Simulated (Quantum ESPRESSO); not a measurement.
# BeS (F-43m): phonons against volume, part 5 of 8

Which modes of BeS drive its thermal expansion?

What experiment has found for this phase:
- heat capacity C_P per formula unit 34.2 J/mol/K and bulk modulus 105 GPa near room temperature (given in “High-Throughput Prediction of Finite-Temperature Properties using the Quasi-Harmonic Approximation”, 2016, arXiv:1603.06924)

Quantum ESPRESSO 7.5; DFT LDA, scalar-relativistic, plane waves, GBRV ultrasoft pseudopotentials.

So far. Step 4 (Ground state at this cell): On a basis chosen for the relaxed cell the pressure is -0.011 GPa, small enough for phonons. Step 5 (Born charges and dielectric tensor): The Born charges sum to zero within 0.053 e; the rest is removed before use. Acoustic frequencies in this log differ from zero by the error of the sum rule, which ph.x does not impose.

The database entry behind the starting cell differs from later determinations by our own check (0.1 to 0.3 % short, probably kX units), so it need not match the best structure at ambient conditions.

## Step 6: A displaced supercell

System of this step: BeS. It takes space group Cm (No. 8, monoclinic). Conventional cell: a = 11.751 Å, b = 6.785 Å, c = 6.785 Å, α = 90.00°, β = 125.26°, γ = 90.00°. Nearest to Be lie 4 S at 2.08 to 2.09 Å. Be has 4 S at 2.06 to 2.08 Å nearest. Nearest to Be lie 4 S at 2.08 Å. Be has 4 S at 2.08 Å nearest. Nearest to Be lie 4 S at 2.08 Å. Farther neighbours and most contacts between anions are not listed.

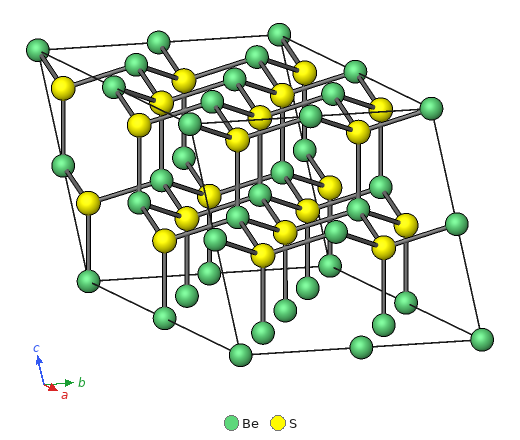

The cell of this step (beryllium green, sulfur yellow). Bonds to atoms that aren't drawn are left out. Some periodic images of atoms are drawn too.

Contents of disp-00002.in:

```
 &control
    calculation='scf',
    prefix='x',
    outdir='./tmp',
    pseudo_dir='./pseudo',
    tprnfor=.true.,
    disk_io='none',
 /
 &system
    ibrav=0,
    nat=16,
    ntyp=2,
    ecutwfc=45.0,
    ecutrho=270.0,
    occupations='fixed',
    nbnd=42,
 /
 &electrons
    conv_thr=1.0d-11,
    mixing_beta=0.7,
    electron_maxstep=100,
 /
ATOMIC_SPECIES
 Be      9.0122  Be.upf
 S      32.0600  S.upf
CELL_PARAMETERS angstrom
     0.000000000    4.797432798    4.797432798
     4.797432798    0.000000000    4.797432798
     4.797432798    4.797432798    0.000000000
ATOMIC_POSITIONS crystal
 Be     0.000000000   0.000000000   0.000000000
 Be     0.500000000   0.000000000   0.000000000
 Be     0.000000000   0.500000000   0.000000000
 Be     0.500000000   0.500000000   0.000000000
 Be     0.000000000   0.000000000   0.500000000
 Be     0.500000000   0.000000000   0.500000000
 Be     0.000000000   0.500000000   0.500000000
 Be     0.500000000   0.500000000   0.500000000
 S      0.127947855   0.125000000   0.125000000
 S      0.625000000   0.125000000   0.125000000
 S      0.125000000   0.625000000   0.125000000
 S      0.625000000   0.625000000   0.125000000
 S      0.125000000   0.125000000   0.625000000
 S      0.625000000   0.125000000   0.625000000
 S      0.125000000   0.625000000   0.625000000
 S      0.625000000   0.625000000   0.625000000
K_POINTS automatic
 3 3 3 0 0 0
```

On the command line:

```sh
> OMP_NUM_THREADS=1 mpirun -n 4 pw.x -nk 4 -in disp-00002.in > disp-00002.out
```

The program printed:

```text
[banner, memory and clock lines left out]
Program PWSCF v.7.5

     Message from routine setup:
     using ibrav=0 with symmetry is DISCOURAGED, use correct ibrav instead

     G-vector sticks info

     bravais-lattice index     =            0
     lattice parameter (alat)  =      12.8210  a.u.
     unit-cell volume          =    1490.2300 (a.u.)^3
     number of atoms/cell      =           16
     number of atomic types    =            2
     number of electrons       =        80.00
     number of Kohn-Sham states=           42
     kinetic-energy cutoff     =      45.0000  Ry
     charge density cutoff     =     270.0000  Ry
     scf convergence threshold =      1.0E-11
     mixing beta               =       0.7000
     number of iterations used =            8  plain     mixing
     Exchange-correlation=  SLA  PZ   NOGX NOGC
                           (   1   1   0   0   0   0   0)

     celldm(1)=  12.821026  celldm(2)=   0.000000  celldm(3)=   0.000000
     celldm(4)=   0.000000  celldm(5)=   0.000000  celldm(6)=   0.000000

     crystal axes: (cart. coord. in units of alat)
               a(1) = (   0.000000   0.707107   0.707107 )
               a(2) = (   0.707107   0.000000   0.707107 )
               a(3) = (   0.707107   0.707107   0.000000 )

     reciprocal axes: (cart. coord. in units 2 pi/alat)
               b(1) = ( -0.707107  0.707107  0.707107 )
               b(2) = (  0.707107 -0.707107  0.707107 )
               b(3) = (  0.707107  0.707107 -0.707107 )

     PseudoPot. # 1 for Be read from file:
     ./pseudo/Be.upf
     Pseudo is Ultrasoft, Zval =  4.0
     Using radial grid of  769 points,  6 beta functions with:
                l(1) =   0
                l(2) =   0
                l(3) =   0
                l(4) =   1
                l(5) =   1
                l(6) =   2
     Q(r) pseudized with 10 coefficients,  rinner =    1.000   1.000   1.000
                                                       1.000   1.000

     PseudoPot. # 2 for S  read from file:
     ./pseudo/S.upf
     Pseudo is Ultrasoft + core correction, Zval =  6.0
     Using radial grid of  907 points,  6 beta functions with:
                l(1) =   0
                l(2) =   0
                l(3) =   1
                l(4) =   1
                l(5) =   2
                l(6) =   2
     Q(r) pseudized with  8 coefficients,  rinner =    1.300   1.300   1.300
                                                       1.300   1.300

     atomic species   valence    mass     pseudopotential
     Be                4.00     9.01220     Be( 1.00)
     S                 6.00    32.06000     S ( 1.00)

      2 Sym. Ops. (no inversion) found

   Cartesian axes

     site n.     atom                  positions (alat units)
         1        Be     tau(   1) = (   0.0000000   0.0000000   0.0000000  )
         2        Be     tau(   2) = (   0.0000000   0.3535534   0.3535534  )
         3        Be     tau(   3) = (   0.3535534   0.0000000   0.3535534  )
         4        Be     tau(   4) = (   0.3535534   0.3535534   0.7071068  )
         5        Be     tau(   5) = (   0.3535534   0.3535534   0.0000000  )
         6        Be     tau(   6) = (   0.3535534   0.7071068   0.3535534  )
         7        Be     tau(   7) = (   0.7071068   0.3535534   0.3535534  )
         8        Be     tau(   8) = (   0.7071068   0.7071068   0.7071068  )
         9        S      tau(   9) = (   0.1767767   0.1788611   0.1788611  )
        10        S      tau(  10) = (   0.1767767   0.5303301   0.5303301  )
        11        S      tau(  11) = (   0.5303301   0.1767767   0.5303301  )
        12        S      tau(  12) = (   0.5303301   0.5303301   0.8838835  )
        13        S      tau(  13) = (   0.5303301   0.5303301   0.1767767  )
        14        S      tau(  14) = (   0.5303301   0.8838835   0.5303301  )
        15        S      tau(  15) = (   0.8838835   0.5303301   0.5303301  )
        16        S      tau(  16) = (   0.8838835   0.8838835   0.8838835  )

     number of k points=    10
                       cart. coord. in units 2pi/alat
        k(    1) = (   0.0000000   0.0000000   0.0000000), wk =   0.0740741
        k(    2) = (   0.2357023   0.2357023  -0.2357023), wk =   0.2962963
        k(    3) = (   0.4714045   0.0000000  -0.0000000), wk =   0.1481481
        k(    4) = (  -0.0000000  -0.4714045   0.4714045), wk =   0.1481481
        k(    5) = (  -0.2357023   0.2357023   0.2357023), wk =   0.1481481
        k(    6) = (   0.2357023   0.2357023   0.2357023), wk =   0.1481481
        k(    7) = (  -0.0000000   0.4714045   0.0000000), wk =   0.2962963
        k(    8) = (  -0.0000000  -0.4714045  -0.4714045), wk =   0.1481481
        k(    9) = (  -0.4714045  -0.0000000  -0.4714045), wk =   0.2962963
        k(   10) = (   0.4714045   0.0000000  -0.4714045), wk =   0.2962963

     Dense  grid:   111643 G-vectors     FFT dimensions: (  72,  72,  72)

     Smooth grid:    60831 G-vectors     FFT dimensions: (  60,  60,  60)

     Initial potential from superposition of free atoms

     starting charge      79.9985, renormalised to      80.0000
     Starting wfcs are   72 randomized atomic wfcs

     per-process dynamical memory:   110.2 Mb

     Self-consistent Calculation

     iteration #  1     ecut=    45.00 Ry     beta= 0.70
     Davidson diagonalization with overlap
     ethr =  1.00E-02,  avg # of iterations =  3.9

     Threshold (ethr) on eigenvalues was too large:
     Diagonalizing with lowered threshold

     Davidson diagonalization with overlap
     ethr =  4.49E-04,  avg # of iterations =  2.4

     total energy              =    -417.95046188 Ry
     estimated scf accuracy    <       0.36814900 Ry

     iteration #  2     ecut=    45.00 Ry     beta= 0.70
     Davidson diagonalization with overlap
     ethr =  4.60E-04,  avg # of iterations =  2.0

     total energy              =    -417.99315583 Ry
     estimated scf accuracy    <       0.01746711 Ry

     iteration #  3     ecut=    45.00 Ry     beta= 0.70
     Davidson diagonalization with overlap
     ethr =  2.18E-05,  avg # of iterations =  5.5

     total energy              =    -417.99732364 Ry
     estimated scf accuracy    <       0.00169623 Ry

     iteration #  4     ecut=    45.00 Ry     beta= 0.70
     Davidson diagonalization with overlap
     ethr =  2.12E-06,  avg # of iterations =  4.9

     total energy              =    -417.99835032 Ry
     estimated scf accuracy    <       0.00084218 Ry

     iteration #  5     ecut=    45.00 Ry     beta= 0.70
     Davidson diagonalization with overlap
     ethr =  1.05E-06,  avg # of iterations =  2.0

     total energy              =    -417.99822373 Ry
     estimated scf accuracy    <       0.00027230 Ry

     iteration #  6     ecut=    45.00 Ry     beta= 0.70
     Davidson diagonalization with overlap
     ethr =  3.40E-07,  avg # of iterations =  5.7

     total energy              =    -417.99823974 Ry
     estimated scf accuracy    <       0.00096796 Ry

     iteration #  7     ecut=    45.00 Ry     beta= 0.70
     Davidson diagonalization with overlap
     ethr =  3.40E-07,  avg # of iterations =  3.2

     total energy              =    -417.99837105 Ry
     estimated scf accuracy    <       0.00002297 Ry

     iteration #  8     ecut=    45.00 Ry     beta= 0.70
     Davidson diagonalization with overlap
     ethr =  2.87E-08,  avg # of iterations =  5.0

     total energy              =    -417.99838072 Ry
     estimated scf accuracy    <       0.00000231 Ry

     iteration #  9     ecut=    45.00 Ry     beta= 0.70
     Davidson diagonalization with overlap
     ethr =  2.89E-09,  avg # of iterations =  6.7

     total energy              =    -417.99838394 Ry
     estimated scf accuracy    <       0.00000247 Ry

     iteration # 10     ecut=    45.00 Ry     beta= 0.70
     Davidson diagonalization with overlap
     ethr =  2.89E-09,  avg # of iterations =  1.1

     total energy              =    -417.99838361 Ry
     estimated scf accuracy    <       0.00000094 Ry

     iteration # 11     ecut=    45.00 Ry     beta= 0.70
     Davidson diagonalization with overlap
     ethr =  1.17E-09,  avg # of iterations =  2.2

     total energy              =    -417.99838373 Ry
     estimated scf accuracy    <       0.00000010 Ry

     iteration # 12     ecut=    45.00 Ry     beta= 0.70
     Davidson diagonalization with overlap
     ethr =  1.28E-10,  avg # of iterations =  5.1

     total energy              =    -417.99838380 Ry
     estimated scf accuracy    <          4.5E-09 Ry

     iteration # 13     ecut=    45.00 Ry     beta= 0.70
     Davidson diagonalization with overlap
     ethr =  5.63E-12,  avg # of iterations =  6.0

     total energy              =    -417.99838380 Ry
     estimated scf accuracy    <          1.9E-09 Ry

     iteration # 14     ecut=    45.00 Ry     beta= 0.70
     Davidson diagonalization with overlap
     ethr =  2.35E-12,  avg # of iterations =  3.7

     End of self-consistent calculation

          k = 0.0000 0.0000 0.0000 (  7631 PWs)   bands (ev):

   -91.4448 -91.4259 -91.4257 -91.4257 -91.4254 -91.4254 -91.4249 -91.4059
    -8.1685  -6.4521  -6.4514  -6.4513  -6.4509  -5.8757  -5.8757  -5.8756
    -0.3380  -0.3349  -0.3349  -0.3316   0.5122   0.5158   0.5191   2.9232
     2.9308   2.9314   2.9315   2.9321   2.9396   4.6082   4.6228   4.6277
     4.6278   4.6278   4.6279   4.6330   4.6473   5.7111   5.7198   5.7289
     8.5430   8.5432

          k = 0.2357 0.2357-0.2357 (  7591 PWs)   bands (ev):

   -91.4448 -91.4259 -91.4257 -91.4257 -91.4254 -91.4254 -91.4249 -91.4059
    -7.8425  -7.0201  -6.3395  -6.3357  -6.3319  -6.0565  -6.0523  -6.0481
     0.1305   0.1359   0.1411   0.8525   0.8587   0.8646   0.9592   2.3273
     2.3370   2.3465   3.2590   3.2643   3.2695   3.4682   3.4773   3.4864
     3.7436   4.0794   4.0850   4.0909   4.8336   4.8487   5.3637   5.3783
     9.5580   9.5605

          k = 0.4714 0.0000-0.0000 (  7592 PWs)   bands (ev):

   -91.4448 -91.4259 -91.4257 -91.4257 -91.4254 -91.4254 -91.4249 -91.4059
    -7.7341  -6.6388  -6.5405  -6.5322  -6.5322  -6.5238  -5.8274  -5.8273
     0.5359   0.5458   0.5458   0.5553   0.9526   0.9526   1.7470   2.1220
     2.1223   2.3192   2.3193   3.1706   3.1855   3.1856   3.2001   3.4255
     3.4261   4.1450   4.5503   4.5591   4.5598   4.5679   4.7235   4.7236
     9.3241  10.5166

          k =-0.0000-0.4714 0.4714 (  7600 PWs)   bands (ev):

   -91.4448 -91.4259 -91.4257 -91.4257 -91.4254 -91.4254 -91.4249 -91.4059
[...]
10.6972  10.6979

          k =-0.2357 0.2357 0.2357 (  7591 PWs)   bands (ev):

[...]
9.5610   9.5620

          k = 0.2357 0.2357 0.2357 (  7591 PWs)   bands (ev):

[...]
9.5574   9.5586

          k =-0.0000 0.4714 0.0000 (  7592 PWs)   bands (ev):

[...]
9.3241  10.5167

          k =-0.0000-0.4714-0.4714 (  7600 PWs)   bands (ev):

[...]
10.6977  10.6991

          k =-0.4714-0.0000-0.4714 (  7600 PWs)   bands (ev):

[...]
0.6281   0.6326   0.9333   1.1494   1.1572   1.4217   1.8817   1.8911
     2.1213   2.1272   2.4721   2.5691   2.5793   3.1774   3.1824   3.6895
     3.6999   3.7344   3.8024   4.1321   4.1470   4.1942   4.2015   5.2378
    10.3535  10.6938

          k = 0.4714 0.0000-0.4714 (  7600 PWs)   bands (ev):

   -91.4448 -91.4259 -91.4257 -91.4257 -91.4254 -91.4254 -91.4249 -91.4059
    -7.3431  -7.0732  -7.0635  -6.4121  -6.4062  -5.9949  -5.9926  -5.9905
     0.6315   0.6357   0.9288   1.1542   1.1621   1.4202   1.8793   1.8890
     2.1145   2.1205   2.4662   2.5707   2.5810   3.1807   3.1861   3.6810
     3.6914   3.7426   3.8001   4.1408   4.1553   4.1883   4.1958   5.2499
    10.6968  10.7027

     highest occupied, lowest unoccupied level (ev):     5.7289    8.5430

!    total energy              =    -417.99838380 Ry
     estimated scf accuracy    <          8.9E-12 Ry

     The total energy is the sum of the following terms:
     one-electron contribution =    -129.76673167 Ry
     hartree contribution      =      62.68672971 Ry
     xc contribution           =    -106.56911938 Ry
     ewald contribution        =    -244.34926246 Ry

     convergence has been achieved in  14 iterations

     Forces acting on atoms (cartesian axes, Ry/au):

     atom    1 type  1   force =     0.00152913    0.00200455    0.00200455
     atom    2 type  1   force =    -0.00172992    0.00216727    0.00216727
     atom    3 type  1   force =    -0.00001632    0.00046489    0.00045072
     atom    4 type  1   force =    -0.00000055   -0.00002837   -0.00002836
     atom    5 type  1   force =    -0.00001632    0.00045072    0.00046489
     atom    6 type  1   force =    -0.00000055   -0.00002836   -0.00002837
     atom    7 type  1   force =    -0.00001871   -0.00000886   -0.00000886
     atom    8 type  1   force =     0.00002008   -0.00000911   -0.00000911
     atom    9 type  2   force =     0.00022157   -0.00680211   -0.00680211
     atom   10 type  2   force =    -0.00000471    0.00111478    0.00111478
     atom   11 type  2   force =     0.00059259   -0.00015859    0.00052689
     atom   12 type  2   force =    -0.00058476    0.00052351   -0.00015712
     atom   13 type  2   force =     0.00059259    0.00052689   -0.00015859
     atom   14 type  2   force =    -0.00058476   -0.00015712    0.00052351
     atom   15 type  2   force =     0.00000052   -0.00006330   -0.00006330
     atom   16 type  2   force =     0.00000011    0.00000323    0.00000323

     Total force =     0.011012     Total SCF correction =     0.000008
     Message from routine punch:
     Nothing written, as per user request (disk_io='none')
```

Wall time 48 s (4 MPI ranks of Arm Neoverse V2, shared host).

This step gave:

| Property | Result |
| --- | --- |
| gap on the k-mesh | 2.814 eV |

Force by atom:

| atom | x (eV/Å) | y (eV/Å) | z (eV/Å) | size |
| --- | --- | --- | --- | --- |
| Be1 | 0.039 | 0.052 | 0.052 | 0.083 |
| Be2 | -0.044 | 0.056 | 0.056 | 0.090 |
| Be3 | 0.000 | 0.012 | 0.012 | 0.017 |
| Be4 | 0.000 | -0.001 | -0.001 | 0.001 |
| Be5 | 0.000 | 0.012 | 0.012 | 0.017 |
| Be6 | 0.000 | -0.001 | -0.001 | 0.001 |
| Be7 | 0.000 | 0.000 | 0.000 | 0.001 |
| Be8 | 0.001 | 0.000 | 0.000 | 0.001 |
| S9 | 0.006 | -0.175 | -0.175 | 0.247 |
| S10 | 0.000 | 0.029 | 0.029 | 0.041 |
| S11 | 0.015 | -0.004 | 0.014 | 0.021 |
| S12 | -0.015 | 0.013 | -0.004 | 0.021 |
| S13 | 0.015 | 0.014 | -0.004 | 0.021 |
| S14 | -0.015 | -0.004 | 0.013 | 0.021 |
| S15 | 0.000 | -0.002 | -0.002 | 0.002 |
| S16 | 0.000 | 0.000 | 0.000 | 0.000 |

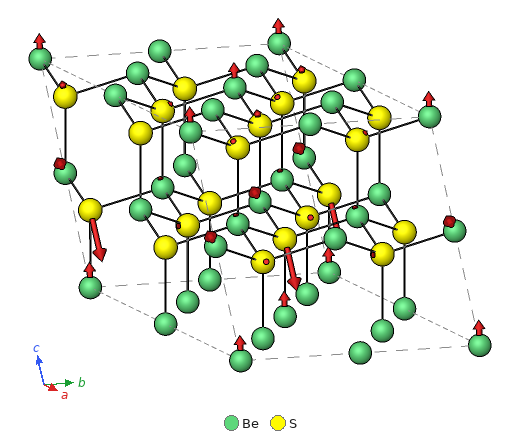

Force as arrows, the longest 0.247 eV/Å. Bonds to atoms that aren't drawn are left out. Some periodic images of atoms are drawn too.

## Step 7: Forces on a displaced cell

One atom (for the harmonic constants) or a pair of atoms (for the cubic ones) is moved by a few hundredths of an ångström; the forces on all atoms give a column of force constants. The threshold is tight because the forces are small.

disp-00001.in, as its differences from disp-00002.in of step 6:

```diff
@@ -30,3 +30,3 @@
 ATOMIC_POSITIONS crystal
- Be     0.000000000   0.000000000   0.000000000
+ Be     0.002947855   0.000000000   0.000000000
  Be     0.500000000   0.000000000   0.000000000
@@ -38,3 +38,3 @@
  Be     0.500000000   0.500000000   0.500000000
- S      0.127947855   0.125000000   0.125000000
+ S      0.125000000   0.125000000   0.125000000
  S      0.625000000   0.125000000   0.125000000
```

On the command line:

```sh
> OMP_NUM_THREADS=1 mpirun -n 4 pw.x -nk 4 -in disp-00001.in > disp-00001.out
```

The program printed:

```text
[banner, memory and clock lines left out]
Program PWSCF v.7.5

     Message from routine setup:
     using ibrav=0 with symmetry is DISCOURAGED, use correct ibrav instead

     G-vector sticks info

     bravais-lattice index     =            0
     lattice parameter (alat)  =      12.8210  a.u.
     unit-cell volume          =    1490.2300 (a.u.)^3
     number of atoms/cell      =           16
     number of atomic types    =            2
     number of electrons       =        80.00
[...]
atom    1 type  1   force =    -0.00024152   -0.00563707   -0.00563707
     atom    2 type  1   force =     0.00000352    0.00079104    0.00079104
     atom    3 type  1   force =     0.00037901   -0.00054317    0.00041414
[...]
atom   15 type  2   force =    -0.00001914   -0.00000911   -0.00000911
     atom   16 type  2   force =     0.00001850   -0.00000889   -0.00000889

     Total force =     0.009536     Total SCF correction =     0.000000
     Message from routine punch:
     Nothing written, as per user request (disk_io='none')
[key lines of the parts left out:]
!    total energy              =    -417.99841385 Ry
convergence has been achieved in  18 iterations
```

Run time: 67 s. Hardware: 4 MPI ranks; 4.5 min of CPU time.

At this level the gap is 2.80 eV on the k-mesh of the self-consistent run, which can miss the band edges.

[end of part 5 of 8]

[Logs are printed without paths, hosts, clocks, repeated set-up lines and the standing remarks that a program may print on its own settings, such as how far it seeks lower states.]

[Hosts, paths, dates, database ids (printed as entryN), source tags and the programs' standing remarks are cut or masked in the printed files.]

[A step with changed settings may run another functional than the one named; its input shows which.]

[Of the runs on displaced cells, only some may be shown.]
